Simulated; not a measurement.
# V_Br(1) in BaBr₂: formation energy and charge states

A Br vacancy (V_Br(1)) in BaBr₂ (Pnma), in a supercell of 72 atoms, by r²SCAN, at geometries from PBEsol. The number in brackets tells inequivalent sites apart, in the order of the run's input. Formation energies are given with chemical potentials of the pure elements. For Br this is the Br-rich limit, where the defect costs the most; under Ba-rich conditions every energy is 3.81 eV lower. Each straight piece belongs to one charge state, whose charge is the slope; dots mark the transition levels.

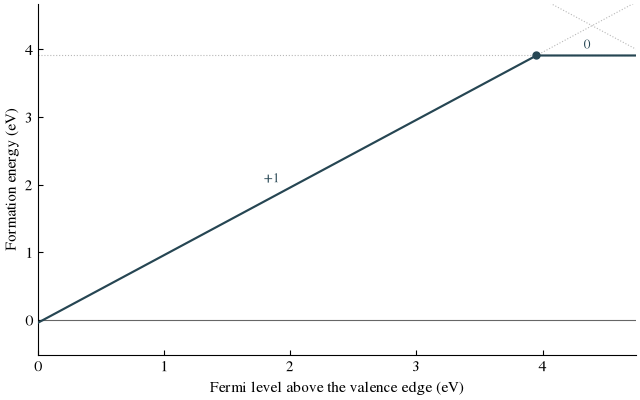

From the valence edge to the conduction edge the lowest charge state goes +1 → 0. The transition level is ε(+1/0) = 3.95 eV above the valence edge. ε(0/−1) lies less than 0.2 eV outside the gap, too little to rule it out inside. The formation energy is negative below about 0.0 eV; the crystal would take up the defect until the Fermi level leaves that range.

Charge states from +1 to −1 were run. The corrections for finite cell size reach 0.23 eV. The gap is 4.74 eV in r²SCAN, as a rule still less than the measured one. Whether BaBr₂ takes this structure at room conditions isn't tested here.

Values given without a source come from calculations.

Wall times in the study that this comes from, which may hold more runs than are used here, all on 8 threads of Arm Neoverse N1, shared host:

| run | level | formula | atoms | charge | k-mesh | cutoff | wall time |
| --- | --- | --- | --- | --- | --- | --- | --- |
| SCF | r2SCAN | Ba24Br47 | 71 | -1 | 1×1×1 | 500 eV | 2.1 min |
| SCF | r2SCAN, spin-polarised | Ba24Br47 | 71 | 0 | 1×1×1 | 500 eV | 5 min |
| SCF | r2SCAN | Ba24Br47 | 71 | +1 | 1×1×1 | 500 eV | 2.1 min |
| SCF | r2SCAN, spin-polarised | Ba24Br47 | 71 | -1 | 1×1×1 | 500 eV | 6.1 min |
| SCF and bands | r2SCAN | BaBr2 | 12 | 0 | 2×3×1 | 500 eV | 4.5 min |
| place-levels (post-processing) | r2SCAN | Ba24Br47 | 71 | 0 | – | – | 0.44 s |

Each time is that of one step. Some steps read the files of earlier runs, which need not all be listed here.
